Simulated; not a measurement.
Run report: Mn$_{2}$Ga$_{8}$Cl, geometry relaxation (part 1 of 4)

Mn$_{2}$Ga$_{8}$Cl (slab, 11 atoms in the cell), computed with DFT PBE, scalar-relativistic, plane waves, PAW, spin-polarised.

The structure derives from a Materials Project entry. The input holds or restrains some coordinates. Forces given for the steps count only the free coordinates. It belongs to a series of runs on one base structure; here: Cl put at a top Ga site. Figures and captions count atoms from 1; the log counts them from 0 in places.

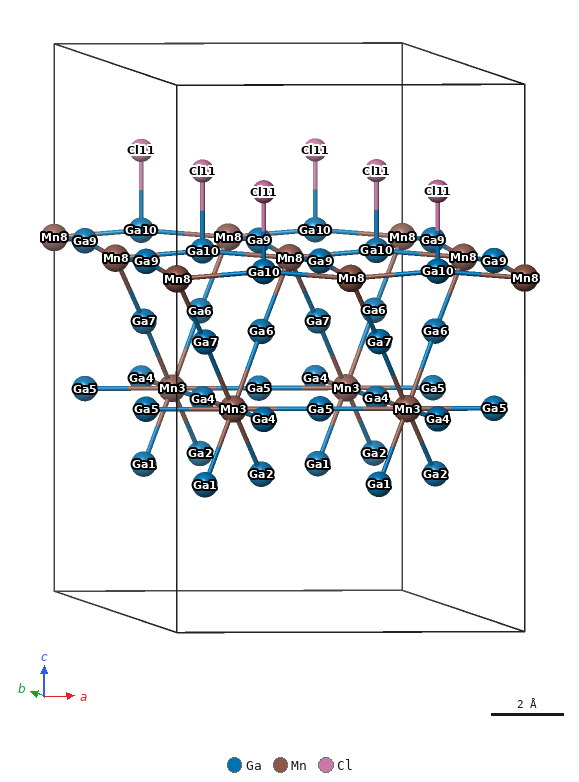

The structure as given in the input (ball-and-stick view of the 2 × 2 repeat of the cell, with the vacuum cut short, seen slightly off an axis; atoms are numbered from 1 in the order of the input). An atom can appear more than once, as a periodic image.

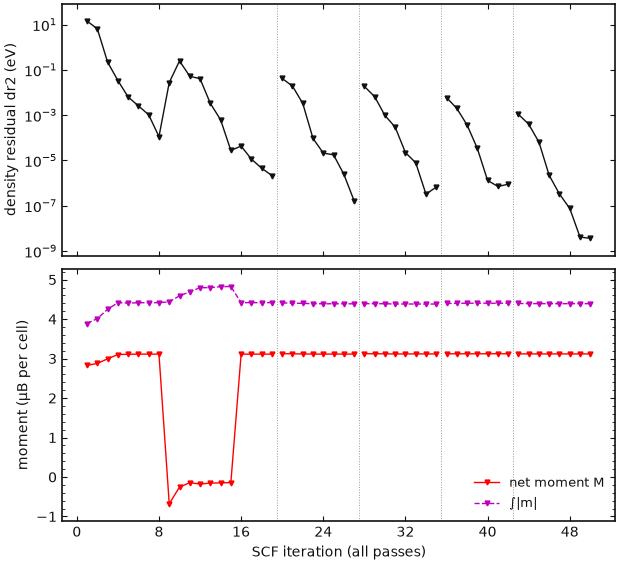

Convergence of the self-consistent field: density residual dr2 and magnetic moment against the SCF iteration. The dotted lines part the SCF passes of the relaxation: geometry steps, rejected trials and re-solves on a re-selected basis. The 5 passes take 7 to 19 iterations each, 50 in all. The net moment goes from 2.8 to 3.1 μB per cell, with excursions between −0.7 and 3.1 on the way.

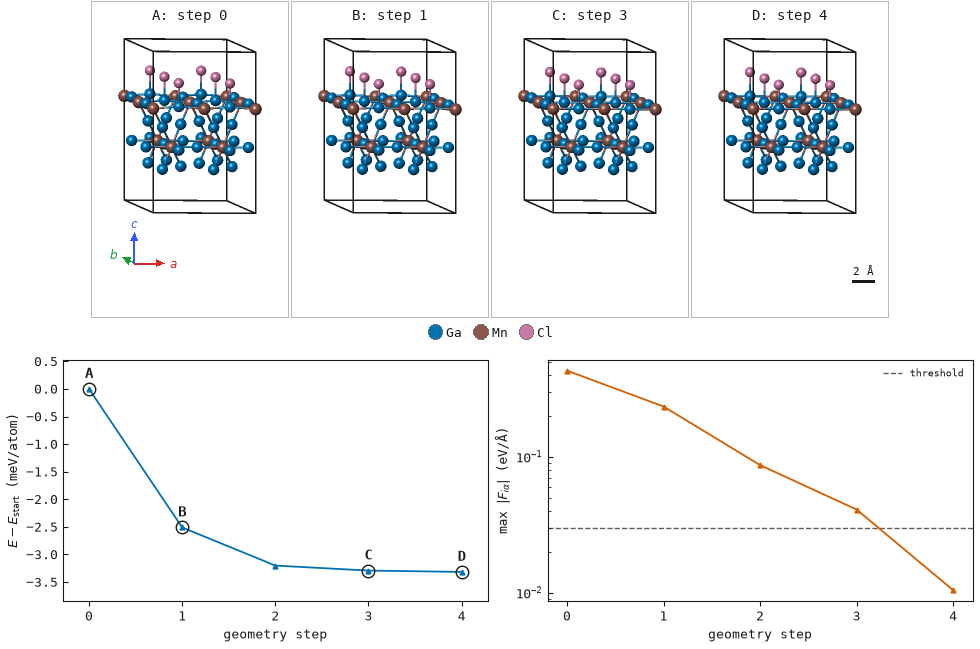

Frames of the restrained relaxation (ball-and-stick view of the 2 × 2 repeat of the cell, with the vacuum cut short, seen slightly off an axis) above the curves, on which the letters mark them (the first geometry is step 0 here and step 1 in the log).

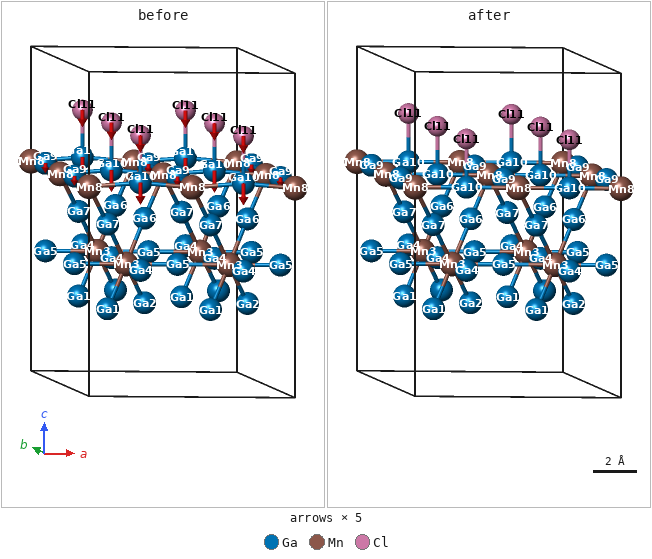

Before (left) and after (right) the restrained relaxation, at one scale (ball-and-stick view of the 2 × 2 repeat of the cell, with the vacuum cut short, seen slightly off an axis). The red arrows give the displacements, magnified 5 times. Ga10 moves most: 0.21 Å. By element the largest moves are Ga 0.21 Å, Cl 0.17 Å, Mn 0.02 Å. The lattice vectors keep their values. Among the contacts that change: Ga10–Cl11 2.240 → 2.285 Å, Mn3–Ga6 2.460 → 2.439 Å, Mn8–Ga10 2.431 → 2.423 Å, Mn8–Ga9 2.431 → 2.427 Å. Among the angles that change: Ga10–Mn8–Ga10 170.6° → 179.3°, Mn8–Ga10–Mn8 170.6° → 179.3°, Mn8–Ga10–Cl11 94.7° → 90.3°. After 4 geometry steps the energy has fallen by 3.3 meV per atom. The largest force component goes from 0.43 to 0.01 eV/Å. (Atoms are counted from 1 in the order of the input.)

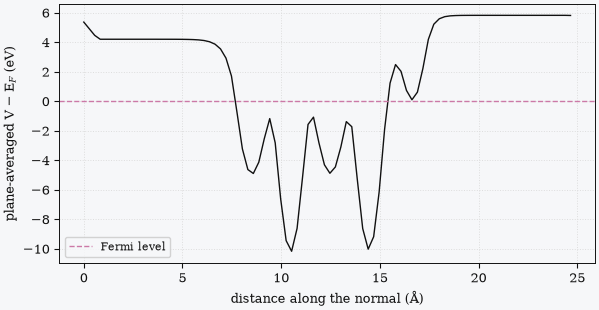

Plane average of the electrostatic potential energy of an electron across the cell, from the Fermi level. The vacuum level lies 5.83 eV above the Fermi level on the upper side and 4.21 eV on the lower.

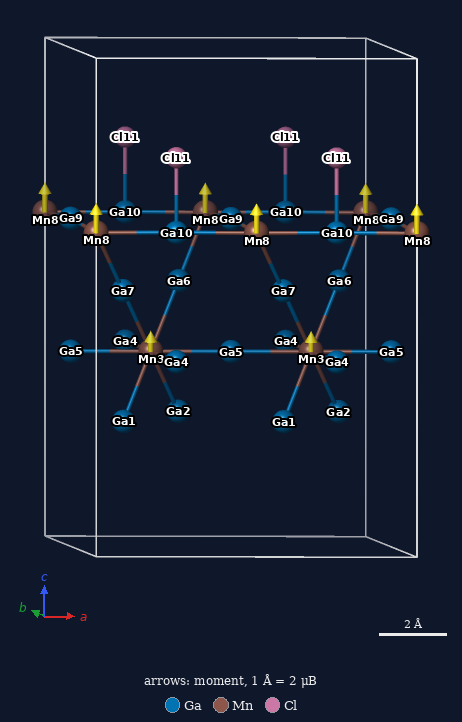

Magnetic moments of the sites as yellow arrows (ball-and-stick view of the 2 × 1 repeat of the cell, with the vacuum cut short, seen slightly off an axis; atoms are numbered from 1 in the order of the input); small moments hardly show. The run is collinear, so the axis drawn is arbitrary. Site moments: Mn8 (1.83 μB); Mn3 (1.27 μB); Ga9 (−0.06 μB). They are counted near the atoms and needn't add up to the moment of the cell.

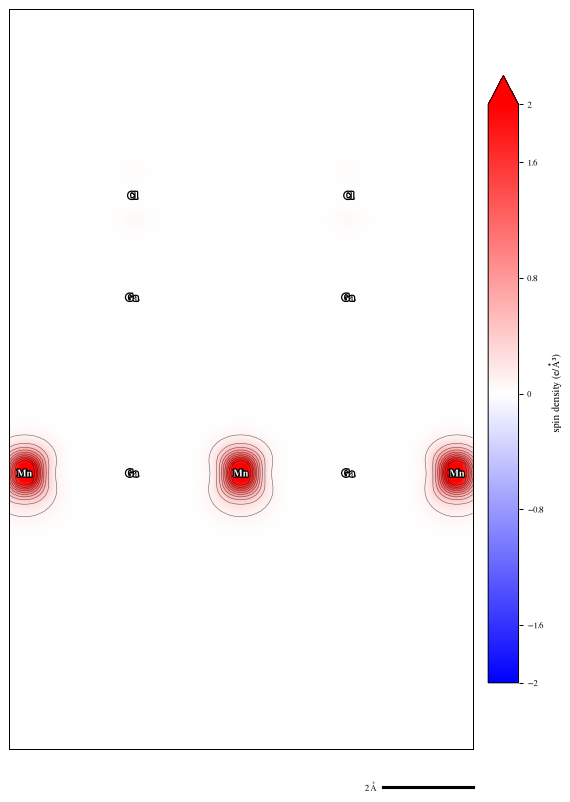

Spin density (up minus down) on the (100) plane of the calculation cell, a cut from vacuum to vacuum. The cell of the calculation (11 atoms) carries 3.1 μB net. The fields are those of the smooth PAW valence density.

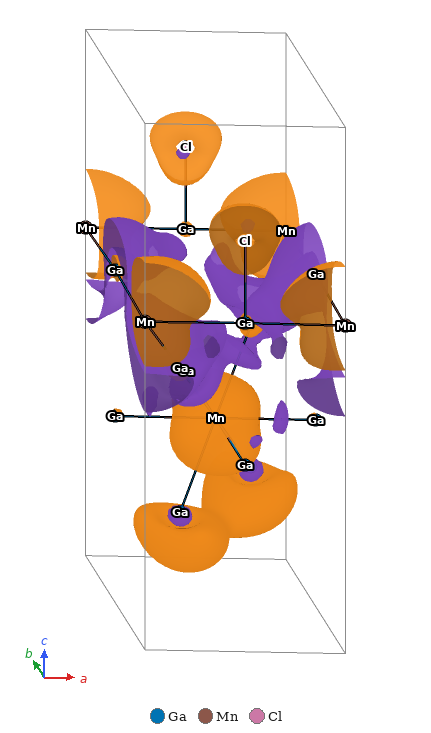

Isosurfaces of the spin density (up minus down) at +0.01 (orange) and −0.01 e/Å³ (purple), seen at an oblique angle. Sticks mark near contacts. The cell of the calculation (11 atoms) carries 3.1 μB net.

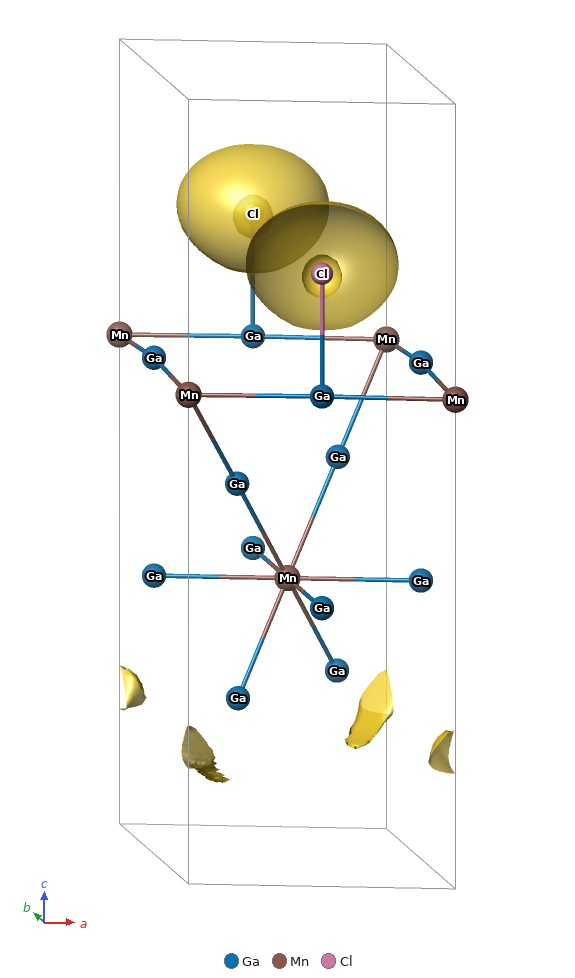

Isosurface of the electron localisation function at 0.65 (yellow), seen slightly off an axis. Only the valence region is drawn (cores and ρ < 0.01 e/Å³ removed). Sticks mark near contacts. Along the contacts the grid gives the following. Ga–Cl (2.28 Å): the ELF is about 0.50 at the midpoint; a polar contact without a shared pair, in a metal. Mn–Ga (2.38 Å): the ELF is about 0.35 at the midpoint (no shared electron pair).

These pictures come from the run below.

The input:
```yaml
crystal:
  lattice:
    - [4.8465244912, 0.0, 0.0]
    - [-1.6155081637, 4.5693471105, 0.0]
    - [0.0, 0.0, 24.9357560146]
  atoms:
    - { symbol: Ga, position: [0.25, 0.25, 0.3408759692] }
    - { symbol: Ga, position: [0.75, 0.75, 0.3408759692] }
    - { symbol: Mn, position: [0.5, 0.5, 0.4202232863], spin: 1.2 }
    - { symbol: Ga, position: [0.5, 0.0, 0.4202232863] }
    - { symbol: Ga, position: [0.0, 0.5, 0.4202232863] }
    - { symbol: Ga, position: [0.7485034298, 0.7485034298, 0.5015901146] }
    - { symbol: Ga, position: [0.2514965702, 0.2514965702, 0.5015901146] }
    - { symbol: Mn, position: [0.0, 0.0, 0.5786565981], spin: 2.06 }
    - { symbol: Ga, position: [0.0, 0.5, 0.5866597681] }
    - { symbol: Ga, position: [0.5, 0.0, 0.5866597681] }
    - { symbol: Cl, position: [0.5, 0.0, 0.6764906118], spin: 1.0 }
basis:
  ecutwfc: 420
kpoints:
  mp_grid: { grid: [6, 6, 1] }
hamiltonian:
  xc: pbe
scf:
  occupations: { method: gaussian, width: 0.1 }
output:
  forces: true
  eigenvalues: true
  populations: true
  write_density: true
  write_potential: true
  elf: true
  volumetric_format: npy
magnetization:
  spin_polarized: true
relax:
  adjacent_minimum: "off"
  f_tol: 0.03
  max_steps: 70
  constraints: [{ sites: [0, 1, 2, 3, 4] }]
efield:
  axis: 3
  dipole_correction: true
  ramp_width: 0.04
```

Launch command:
```bash
dft run input.yaml --threads 2 --pin off --max-ram 5120MiB --backend cpu --events-out ev --progress --plain --runs-dir out
```

The program's output:
```
Engine: dft, x86_64-unknown-linux-gnu
Pseudopotentials: kind: paw
Pseudopotential: Ga, paw, valence charge 13, recommended cutoff 420 eV (normal), Ga.paw
Pseudopotential: Mn, paw, valence charge 15, recommended cutoff 420 eV (normal), Mn.paw
Pseudopotential: Cl, paw, valence charge 7, recommended cutoff 420 eV (normal), Cl.paw
Functional definition: PBE
  parameter kappa = 0.804
  parameter beta = 0.06672455060314922
  exchange = pbe_x(kappa = kappa, mu = beta*pi^2/3)
  correlation = pbe_c(beta = beta)
Crystal: 11 atoms, lattice volume = 552.214 Å³
Basis set: ecut = 420 eV, 10787 PW (Γ), exchange–correlation on 72×72×360 points (8 copies of the dense FFT grid, shifted against one another)
Bands: 88, of which v1, the nominal top of the filled ones, is band 71 counted from 1 (70 counted from 0)
Symmetry: 2 space group operations
k-points: 20 of 36
Non-local potential: Ga, projectors of the file, l = 0: 2, l = 1: 2, l = 2: 3, l = 3: 1
Non-local potential: Mn, projectors of the file, l = 0: 3, l = 1: 2, l = 2: 3, l = 3: 1
Non-local potential: Cl, projectors of the file, l = 0: 2, l = 1: 2, l = 2: 2
PAW form: soft (Blöchl's): semilocal exchange-correlation on the pseudo side does not see the compensation charge
PAW one-centre angular grid: Ga, 590 points (default); XC on 64 Gauss nodes
PAW one-centre angular grid: Mn, 590 points (default); XC on 64 Gauss nodes
PAW one-centre angular grid: Cl, 110 points (default); XC on 64 Gauss nodes
Initial density: superposition of atomic densities (neutral atoms: chi_scale 0, normalization atom)
Starting moments: Σ|m| = 4.26 μB on 3 of 11 sites
Initial wavefunctions: pseudopotential atomic-orbital guess
Functional: x = pbe(κ = 0.804, μ = 0.2195149727645171), c = pbe(β = 0.06672455060314922)
```

The PBE relaxation behind this (11 atoms in its input) needed 22 min of wall time on 2 threads of Intel Xeon at 2.5 GHz (Skylake/Cascade Lake), with a peak memory of 2.3 GiB. The host was shared, so the time is rough. The program was a development build.
